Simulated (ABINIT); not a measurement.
# Band structures of LiF, NaF and KF

LiF, NaF and KF in one structure type (Fm3̄m), each calculated in ABINIT with the PBE functional. They differ in one element alone, Li, Na and K, which stand in one column of the periodic table. Each panel has its zero at its own valence-band top.

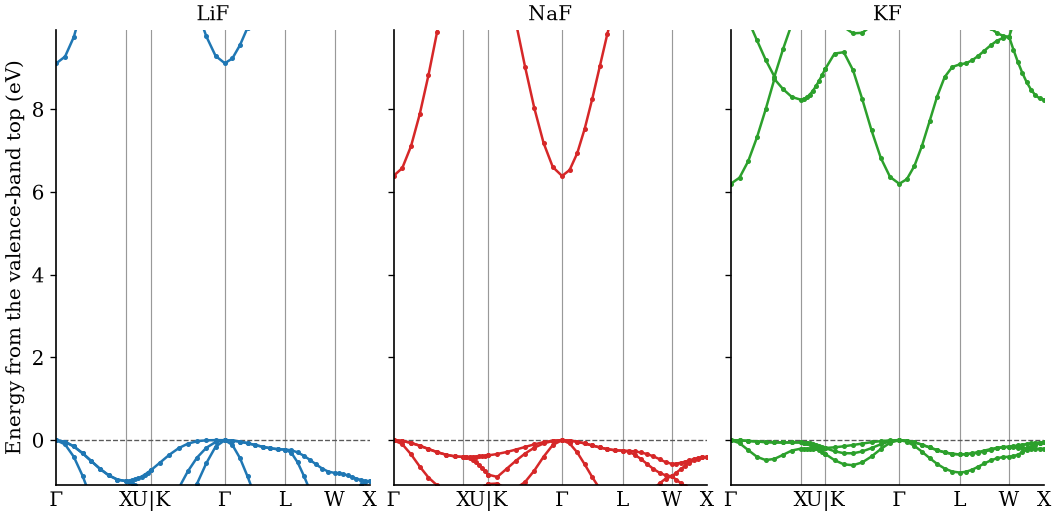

| compound | a (Å) | gap on the path (eV) | kind | valence top | conduction bottom |
| --- | --- | --- | --- | --- | --- |
| LiF | 4.03 | 9.11 | direct | Γ | Γ |
| NaF | 4.62 | 6.39 | direct | Γ | Γ |
| KF | 5.34 | 6.20 | direct | Γ | Γ |

From LiF to KF the gap falls at each step, from 9.11 to 6.20 eV. All three gaps are direct on this path.

Wall times in the study that this comes from, which may hold more runs than are used here (ABINIT, PBE, 2 atoms), on shared hosts:

| run | formula | k-mesh | cutoff | hardware | wall time |
| --- | --- | --- | --- | --- | --- |
| SCF | LiF | 8×8×8 | 36 Ha | 4 MPI ranks of Intel Xeon Platinum 8175M at 2.50GHz (Skylake/Cascade Lake) | 7.8 s |
| bands | LiF | – | 36 Ha | 4 MPI ranks of Intel Xeon Platinum 8175M at 2.50GHz (Skylake/Cascade Lake) | 6.1 s |
| SCF | NaF | 8×8×8 | 38 Ha | 8 MPI ranks of AMD EPYC 9R45 (Zen 5) | 3.1 s |
| bands | NaF | – | 38 Ha | 8 MPI ranks of AMD EPYC 9R45 (Zen 5) | 2.5 s |
| SCF | KF | 6×6×6 | 36 Ha | 8 MPI ranks of Arm Neoverse V2 | 4.7 s |
| bands | KF | – | 36 Ha | 8 MPI ranks of Arm Neoverse V2 | 6.2 s |

Each time is that of one step. Some steps read the files of earlier runs, which need not all be listed here.
